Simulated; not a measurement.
## V3Si: which magnetic order is lowest

Does V3Si prefer parallel or opposed moments?

Calculated with an electronic-structure code; PBE; plane-wave spin-polarised DFT, collinear, default PAW files, self-consistent single point.

**1. The starting structure**

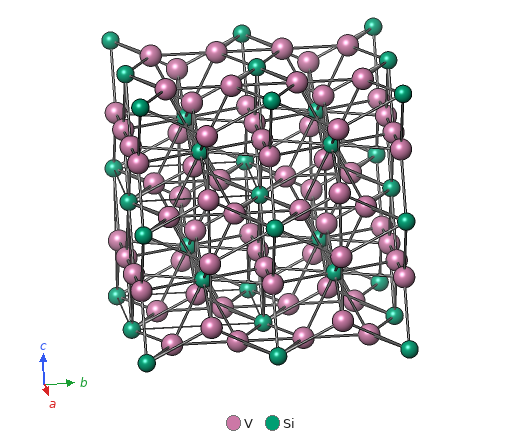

The cell as given, slightly off an axis (vanadium pink, silicon teal). 2×2×2 cells are drawn. Some periodic images of atoms are drawn too.

**2. Order 1, typed as ferro ++++++**

The first start has every moment pointing the same way.

File input.yaml:

```yaml
crystal:
  lattice:
    - [4.732, 0.0, 0.0]
    - [0.0, 4.732, 0.0]
    - [0.0, 0.0, 4.732]
  atoms:
    - { symbol: V, position: [0.25, 0.0, 0.5], spin: 1.5 }
    - { symbol: V, position: [0.5, 0.75, 0.0], spin: 1.5 }
    - { symbol: V, position: [0.75, 0.0, 0.5], spin: 1.5 }
    - { symbol: V, position: [0.5, 0.25, 0.0], spin: 1.5 }
    - { symbol: V, position: [0.0, 0.5, 0.75], spin: 1.5 }
    - { symbol: V, position: [0.0, 0.5, 0.25], spin: 1.5 }
    - { symbol: Si, position: [0.0, 0.0, 0.0] }
    - { symbol: Si, position: [0.5, 0.5, 0.5] }
magnetization:
  spin_polarized: true
kpoints:
  mp_grid: { grid: [10, 10, 10] }
hamiltonian:
  xc: pbe
scf:
  occupations: { method: fermi_dirac, width: 0.1 }
  lower_state_search: "off"
checkpoint:
  write: ground.run
  compress: false
  write_wavefunctions: false
  write_every: 100000
output:
  write_density: true
  write_potential: true
  elf: true
  volumetric_format: npy
```

Run with:

```bash
dft run input.yaml --threads 4 --pin off --max-ram 8192MiB --backend cpu --events-out ev --progress --plain --runs-dir out
```

Numbers of over 12 decimals in the logs are rounded to 6 here.

Log:

```text
Engine: dft, aarch64-unknown-linux-gnu
Pseudopotentials: kind: paw
Pseudopotential: V, paw, valence charge 13, recommended cutoff 420 eV (normal), V.paw
Pseudopotential: Si, paw, valence charge 4, recommended cutoff 420 eV (normal), Si.paw
Functional definition: PBE
  parameter kappa = 0.804
  parameter beta = 0.066725
  exchange = pbe_x(kappa = kappa, mu = beta*pi^2/3)
  correlation = pbe_c(beta = beta)
Crystal: 8 atoms, lattice volume = 105.958 Å³
Basis set: ecut = 420 eV, 2103 PW (Γ)
Bands: 57, of which v1, the nominal top of the filled ones, is band 43 counted from 1 (42 counted from 0)
Symmetry: 48 space group operations
Space group: Pm-3n (ITA 223), of the structure as read, at distance tolerance 4.7e-5 Å
Magnetic group: BNS 223.104 (UNI 1606), of the structure as read, at distance tolerance 4.7e-5 Å
k-points: 56 of 1000
Non-local potential: V, projectors of the file, l = 0: 3, l = 1: 2, l = 2: 3, l = 3: 1
Non-local potential: Si, projectors of the file, l = 0: 2, l = 1: 2, l = 2: 2
PAW form: soft (Blöchl's): semilocal exchange-correlation on the pseudo side does not see the compensation charge
PAW one-centre angular grid: V, 590 points (default); XC on 64 Gauss nodes
PAW one-centre angular grid: Si, 110 points (default); XC on 64 Gauss nodes
Initial density: superposition of atomic densities (chi_scale 0.1, normalization cell)
Starting moments: Σ|m| = 9 μB on 6 of 8 sites
Initial wavefunctions: pseudopotential atomic-orbital guess
Functional: x = pbe(κ = 0.804, μ = 0.219515), c = pbe(β = 0.066725)
SCF iter   1: F=—  HF=-18749.691629 eV  |F-HF|=—  |Δ(HF+E_count)|=         —  Δρ=1.02e-1 (↑1.02e-1 ↓5.18e-2)  dr2=4.24e0  dr2_m=5.23e0  M=3.508 μB ∫|m|=3.669 μB  β_m=0.30  ethr=3.10e-3  ⟨swp⟩=5.3  Hψ=20814  notcnv=0
preconditioner: auto → Kerker (q_TF=auto, 2.635 Å⁻¹)  [metal: Δε(μ)=0.002 eV  Ē_g=4.898 eV  σ=0.100 eV  W_gap=0.01  n_scr=26 (ndim 8)  ℏωp=22.2 eV  f_vac=0.000  D(μ)=7.75/eV (n_scr^D=80)]
spin=Collinear: Kerker preconditioning applied to the charge; magnetization (m = ρ↑ − ρ↓) channel mixes plain (no charge-response kernel on spin).
SCF iter   2: F=—  HF=-18749.407629 eV  |F-HF|=—  |Δ(HF+E_count)|=   2.84e-1  Δρ=6.83e-2 (↑6.83e-2 ↓4.63e-2)  dr2=1.42e0  dr2_m=2.94e0  M=3.176 μB ∫|m|=3.327 μB  β_m=0.30  ethr=3.10e-3  ⟨swp⟩=2.1  Hψ=9926  notcnv=0  defer=105
SCF iter   3: F=—  HF=-18749.431288 eV  |F-HF|=—  |Δ(HF+E_count)|=   2.37e-2  Δρ=4.50e-2 (↑3.90e-2 ↓4.50e-2)  dr2=3.32e-1  dr2_m=1.65e0  M=2.922 μB ∫|m|=3.062 μB  β_m=0.30  ethr=1.65e-3  ⟨swp⟩=2.6  Hψ=10985  notcnv=0  defer=105
SCF iter   4: F=—  HF=-18749.601077 eV  |F-HF|=—  |Δ(HF+E_count)|=   1.70e-1  Δρ=3.66e-2 (↑3.66e-2 ↓3.00e-2)  dr2=4.56e-2  dr2_m=1.07e0  M=2.559 μB ∫|m|=2.688 μB  β_m=0.30  ethr=3.86e-4  ⟨swp⟩=2.7  Hψ=11563  notcnv=0  defer=43
SCF iter   5: F=—  HF=-18749.716058 eV  |F-HF|=—  |Δ(HF+E_count)|=   1.15e-1  Δρ=2.61e-2 (↑2.61e-2 ↓2.61e-2)  dr2=3.48e-3  dr2_m=6.60e-1  M=2.328 μB ∫|m|=2.442 μB  β_m=0.30  ethr=5.30e-5  ⟨swp⟩=2.4  Hψ=12099  notcnv=0  defer=25
SCF iter   6: F=—  HF=-18749.797557 eV  |F-HF|=—  |Δ(HF+E_count)|=   8.15e-2  Δρ=2.10e-2 (↑2.10e-2 ↓2.08e-2)  dr2=2.39e-4  dr2_m=4.23e-1  M=2.113 μB ∫|m|=2.213 μB  β_m=0.30  ethr=4.05e-6  ⟨swp⟩=2.0  Hψ=12718  notcnv=0  defer=25
SCF iter   7: F=—  HF=-18749.851988 eV  |F-HF|=—  |Δ(HF+E_count)|=   5.44e-2  Δρ=1.71e-2 (↑1.71e-2 ↓1.68e-2)  dr2=2.26e-4  dr2_m=2.79e-1  M=1.914 μB ∫|m|=2.003 μB  β_m=0.30  ethr=2.78e-7  ⟨swp⟩=2.7  Hψ=11693  notcnv=0  defer=25
SCF iter   8: F=—  HF=-18749.888627 eV  |F-HF|=—  |Δ(HF+E_count)|=   3.66e-2  Δρ=1.39e-2 (↑1.39e-2 ↓1.38e-2)  dr2=6.10e-5  dr2_m=1.87e-1  M=1.737 μB ∫|m|=1.816 μB  β_m=0.30  ethr=2.63e-7  ⟨swp⟩=2.4  Hψ=11584  notcnv=0  defer=25
Mixer restart at iter 8: flushing history
spin-set hold released at iteration 8 (site moments contracting): the magnetisation degrees of freedom join the quasi-Newton model from the next iteration; the mixer history was flushed
SCF iter   9: F=—  HF=-18749.913696 eV  |F-HF|=—  |Δ(HF+E_count)|=   2.51e-2  Δρ=1.16e-2 (↑1.16e-2 ↓1.14e-2)  dr2=1.33e-4  dr2_m=1.29e-1  M=1.575 μB ∫|m|=1.646 μB  β_m=0.45  ethr=7.10e-8  ⟨swp⟩=3.0  Hψ=12607  notcnv=0  defer=25
SCF iter  10: F=—  HF=-18749.969309 eV  |F-HF|=—  |Δ(HF+E_count)|=   5.56e-2  Δρ=4.77e-3 (↑4.46e-3 ↓4.77e-3)  dr2=1.24e-4  dr2_m=2.07e-2  M=0.926 μB ∫|m|=0.965 μB  β_m=0.75  ethr=7.10e-8  ⟨swp⟩=3.0  Hψ=13908  notcnv=0  defer=25
SCF iter  11: F=—  HF=-18749.985597 eV  |F-HF|=—  |Δ(HF+E_count)|=   1.63e-2  Δρ=1.27e-3 (↑1.27e-3 ↓1.13e-3)  dr2=3.57e-5  dr2_m=1.40e-3  M=0.385 μB ∫|m|=0.401 μB  β_m=0.87  ethr=7.10e-8  ⟨swp⟩=3.0  Hψ=14262  notcnv=0  defer=6
SCF iter  12: F=—  HF=-18749.988580 eV  |F-HF|=—  |Δ(HF+E_count)|=   2.98e-3  Δρ=5.43e-4 (↑3.18e-4 ↓5.43e-4)  dr2=2.14e-4  dr2_m=1.35e-4  M=0.132 μB ∫|m|=0.137 μB  β_m=0.85  ethr=4.15e-8  ⟨swp⟩=3.0  Hψ=13708  notcnv=0  defer=6
SCF iter  13: F=—  HF=-18749.988945 eV  |F-HF|=—  |Δ(HF+E_count)|=   3.65e-4  Δρ=2.10e-4 (↑1.24e-4 ↓2.10e-4)  dr2=1.14e-5  dr2_m=2.58e-5  M=-0.021 μB ∫|m|=0.022 μB  β_m=0.93  ethr=4.15e-8  ⟨swp⟩=3.0  Hψ=12824  notcnv=0  defer=6
SCF iter  14: F=—  HF=-18749.988973 eV  |F-HF|=—  |Δ(HF+E_count)|=   2.83e-5  Δρ=4.90e-5 (↑3.44e-5 ↓4.90e-5)  dr2=6.20e-7  dr2_m=1.59e-6  M=-0.002 μB ∫|m|=0.004 μB  β_m=0.96  ethr=1.32e-8  ⟨swp⟩=3.0  Hψ=12446  notcnv=0  defer=6
iter 15 did not close the SCF: its close was put off for a magnetic moment that had not settled (scf_convergence_deferred on its scf_iter line)
SCF iter  15: F=-18749.988976 eV  HF=-18749.988976 eV  |F-HF|=3.48e-8  |Δ(HF+E_count)|=   3.06e-6  Δρ=8.43e-6 (↑8.43e-6 ↓6.07e-6)  dr2=2.20e-8  dr2_m=4.56e-8  M=-0.001 μB ∫|m|=0.001 μB  β_m=0.98  ethr=1.16e-10  ⟨swp⟩=2.4  Hψ=20789  notcnv=0
iter 16 did not close the SCF: its close was put off for a magnetic moment that had not settled (scf_convergence_deferred on its scf_iter line)
SCF iter  16: F=-18749.988976 eV  HF=-18749.988976 eV  |F-HF|=3.20e-10  |Δ(HF+E_count)|=   8.82e-8  Δρ=1.83e-6 (↑1.83e-6 ↓1.01e-6)  dr2=1.91e-9  dr2_m=1.50e-9  M=-0.000 μB ∫|m|=0.000 μB  β_m=0.97  ethr=2.56e-11  ⟨swp⟩=1.0  Hψ=18265  notcnv=0
SCF iter  17: F=-18749.988976 eV  HF=-18749.988976 eV  |F-HF|=8.73e-11  |Δ(HF+E_count)|=   3.14e-9  Δρ=4.73e-7 (↑3.13e-7 ↓4.73e-7)  dr2=3.02e-10  dr2_m=7.35e-11  M=-0.000 μB ∫|m|=0.000 μB  ethr=2.22e-12  ⟨swp⟩=1.0  Hψ=18271  notcnv=0
WARN: the starting moments were not kept: the SCF closed with an absolute magnetisation of 7.6e-5 μB, where they sum to 9 μB in size (6 sites). That is at most 0.1 of that sum. Measured as dr2_m measures the in/out step, that magnetisation stands 4.1e-10 eV from none, at or under the dr2_threshold of 1.0e-7 eV: it is no larger than a step whose dr2_m would equal this threshold. The system may hold no moment; this SCF [...]
SCF 1 converged in 17 iterations: F = -18749.988976 eV  dr2 = 3.02e-10
  greatest PAW one-centre occupation: 1.000 electrons in one spin orbital (limit 2), on the V atom at site 5 (counted from 0), in its partial waves of l = 0
SCF converged after 17 iterations
Magnetization: -0.0001 μB (43.0000 up, 43.0000 down)
Absolute magnetization: 0.0001 μB (∫|ρ↑−ρ↓|, with the PAW one-centre terms)
Spin contamination: 0.0000 ħ² per cell (⟨S²⟩ above its minimum at these occupations)
Per-site moments (μB) at R_I (Å): [(-8.245066668701782e-6, 0.975975), (-8.245066668634348e-6, 0.975975), (-8.245066668625086e-6, 0.975975), (-8.245066668708351e-6, 0.975975), (-8.245066668496837e-6, 0.975975), (-8.245066668451175e-6, 0.975975), (4.907439031422161e-7, 1.091173), (4.907439029888802e-7, 1.091173)]
Free energy (F): -18749.988976 eV
Harris-Foulkes:  -18749.988976 eV  (|F-HF|=8.73e-11)
Internal energy: -18749.627541 eV  (E = F + TS)
E sigma→0 (E₀):  -18749.808258 eV
Entropy (-TS):   -0.361436 eV (-45.179 meV/atom)
Fermi energy:    15.473356 eV
--- Per-component energies (eV) ---
  E_band       = -883.066286
  E_kinetic    = 2107.298678
  E_local      = -6284.765903  (includes V_loc(G=0)·N_el)
  E_nonlocal   = -223.638237
  E_hartree    = 2902.010493
  E_xc         = -897.336348
  E_vxc        = -1091.635687  (∫ρ·V_xc dr)
  E_paw        = -7703.629020  (= ΣΔE_a)
  E_vpaw       = -1194.349434  (= ΣTr[D̂ρ^β])
  E_aug_tail   = 0.001468  (compensation charges beyond the density's cutoff)
  E_ewald      = -8649.568672
  E_smearing   = -0.361436  (= −TS)
  E_closure    = -0.000000  (closes the sum)
  Σ components = -18749.988976   (vs F -18749.988976, Δ=0.00e0)
--- Band table (eV; the first three rows and the last of 112) ---
  k-point 0 ↑: bands = [... 39 lower, 14.8697, 14.8697, 14.8697, 15.4328, 15.4328, 17.4112, 17.4112, 17.4112, ... 10 higher]
  k-point 1 ↑: bands = [... 39 lower, 14.8705, 14.8851, 14.8851, 15.4466, 15.4616, 17.3045, 17.3778, 17.3778, ... 10 higher]
  k-point 2 ↑: bands = [... 39 lower, 14.8700, 14.9015, 14.9015, 15.4602, 15.5155, 16.9528, 17.2989, 17.2989, ... 10 higher]
  k-point 55 ↓: bands = [... 39 lower, 15.4168, 15.4168, 15.4168, 15.4972, 15.4972, 15.4972, 15.4972, 15.4972, ... 10 higher]
```

Run time: 19 s. Hardware: 4 threads of Arm Neoverse V2, shared host; peak memory 0.77 GiB; 74 s of CPU time.

The site moment vanishes on all atoms.

The run ends non-magnetic by the rule used here (no moment over 0.15 μB; the largest is 0.000).

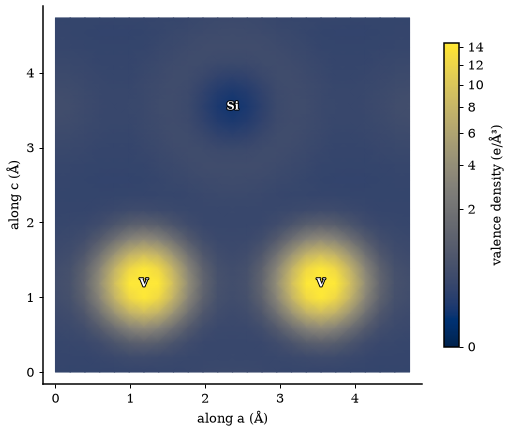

Valence density in the ac plane at fractional y = 0.000, with atoms of V and Si within 0.2 Å of it. It is the smooth field of the valence electrons, not physical close to the nuclei. The map starts off the cell's origin, so that atoms lie inside it. The colour scale is stretched toward low values.

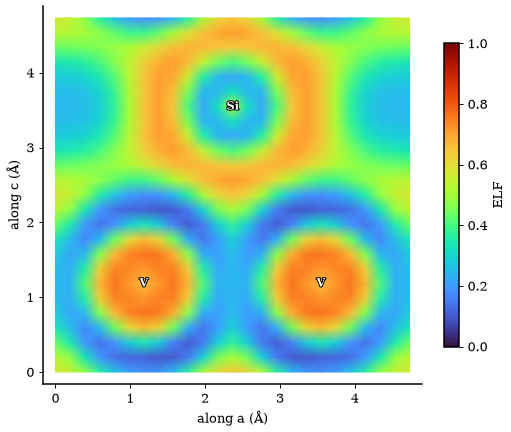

ELF in the ac plane at fractional y = 0.000, with atoms of V and Si within 0.2 Å of it. It is the smooth field of the valence electrons, not physical close to the nuclei. The map starts off the cell's origin, so that atoms lie inside it.

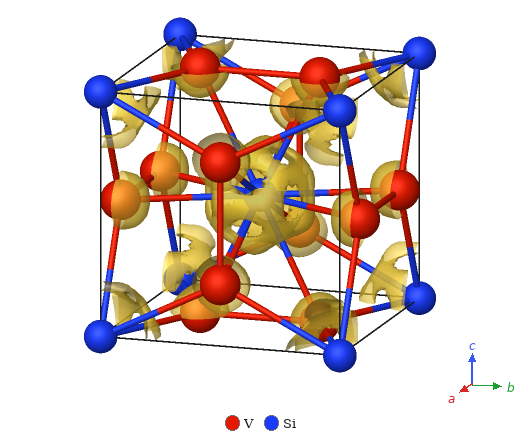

Surface of ELF = 0.69.

**3. Run 2 (antiferro ++−−+−)**

Now an order with opposed moments, at the same cutoff and smearing.

input.yaml, the sections that differ from step 2:

```yaml
crystal:
  lattice:
    - [4.732, 0.0, 0.0]
    - [0.0, 4.732, 0.0]
    - [0.0, 0.0, 4.732]
  atoms:
    - { symbol: V, position: [0.25, 0.0, 0.5], spin: 1.5 }
    - { symbol: V, position: [0.5, 0.75, 0.0], spin: 1.5 }
    - { symbol: V, position: [0.75, 0.0, 0.5], spin: -1.5 }
    - { symbol: V, position: [0.5, 0.25, 0.0], spin: -1.5 }
    - { symbol: V, position: [0.0, 0.5, 0.75], spin: 1.5 }
    - { symbol: V, position: [0.0, 0.5, 0.25], spin: -1.5 }
    - { symbol: Si, position: [0.0, 0.0, 0.0] }
    - { symbol: Si, position: [0.5, 0.5, 0.5] }
# magnetization, kpoints, hamiltonian, scf, checkpoint: as in step 2
# output: removed
```

Log:

```text
[...]
Crystal: 8 atoms, lattice volume = 105.958 Å³
Basis set: ecut = 420 eV, 2103 PW (Γ)
Bands: 57, of which v1, the nominal top of the filled ones, is band 43 counted from 1 (42 counted from 0)
Symmetry: 6 space group operations
[...]
k-points: 116 of 1000 (time reversal used)
[...]
Starting moments: Σ|m| = 9 μB on 6 of 8 sites
Starting magnetic order: antiferromagnet; an inversion exchanges its spin sublattices: spin-degenerate at every k-point
[...]
SCF iter   1: F=—  HF=-18750.110477 eV  |F-HF|=—  |Δ(HF+E_count)|=         —  Δρ=6.72e-2 (↑6.72e-2 ↓6.72e-2)  dr2=4.02e0  dr2_m=3.29e0  M=-0.000 μB ∫|m|=4.731 μB  β_m=0.30  ethr=3.10e-3  ⟨swp⟩=5.5  Hψ=45082  notcnv=0
[...]
SCF iter  20: F=-18749.988976 eV  HF=-18749.988976 eV  |F-HF|=2.91e-11  |Δ(HF+E_count)|=   1.49e-9  Δρ=1.48e-7 (↑1.46e-7 ↓1.48e-7)  dr2=1.85e-11  dr2_m=1.65e-11  M=-0.000 μB ∫|m|=0.000 μB  ethr=1.89e-12  ⟨swp⟩=1.0  Hψ=36705  notcnv=0
[...]
SCF 1 converged in 20 iterations: F = -18749.988976 eV  dr2 = 1.85e-11
[...]
SCF converged after 20 iterations
Magnetization: -0.0000 μB (43.0000 up, 43.0000 down)
Absolute magnetization: 0.0000 μB (∫|ρ↑−ρ↓|, with the PAW one-centre terms)
[...]
Per-site moments (μB) at R_I (Å): [(-2.3258780644091534e-6, 0.975975), (-2.3258780642408607e-6, 0.975975), (2.051019679263876e-6, 0.975975), (2.0510196791290203e-6, 0.975975), (-2.3258780645521627e-6, 0.975975), (2.05101967920782e-6, 0.975975), (9.761229877881402e-9, 1.091173), (9.761229994940652e-9, 1.091173)]
Free energy (F): -18749.988976 eV
[...]
Internal energy: -18749.627540 eV  (E = F + TS)
E sigma→0 (E₀):  -18749.808258 eV
Entropy (-TS):   -0.361436 eV (-45.179 meV/atom)
Fermi energy:    15.473353 eV
[...]
```

It took 73 s on 4 threads; peak memory 1.1 GiB; 4.8 min of CPU time.

The site moment vanishes on all atoms.

The run ends non-magnetic by the rule used here (no moment over 0.15 μB; the largest is 0.000).

**4. Summary of results**

* lowest state found: non-magnetic
* starts that kept a moment: 0 of 2

**Reading.** None of the 2 starts keeps a moment, so these runs find no magnetism at this level; orders in larger cells may still exist. The runs' energies spread over under 0.001 meV an atom.

**Limits.** Only free energies at a smearing of 0.1 eV are compared; with states at the Fermi level the differences shift at zero width. Only 1 distinct collinear end states were compared; further patterns, canted and longer-period orders are not in the ranking. The cell is a database entry; whether it is the phase that this substance takes at low temperature was not checked, so the results belong to this structure alone. The program's own search for lower states was off in the run that this rests on.

[Logs and program files are shortened in this print: banners, set-up blocks, solver, clock and traceback lines can be left out without a mark of their own.]

[Logs are printed without paths, hosts, clocks, repeated set-up lines and the standing remarks that a program may print on its own settings, such as how far it seeks lower states.]

[Hosts, paths, dates, database ids (printed as entryN), source tags and the programs' standing remarks are cut or masked in the printed files.]

[Where a cell is said to come from a database of computed structures, the database is the Materials Project.]
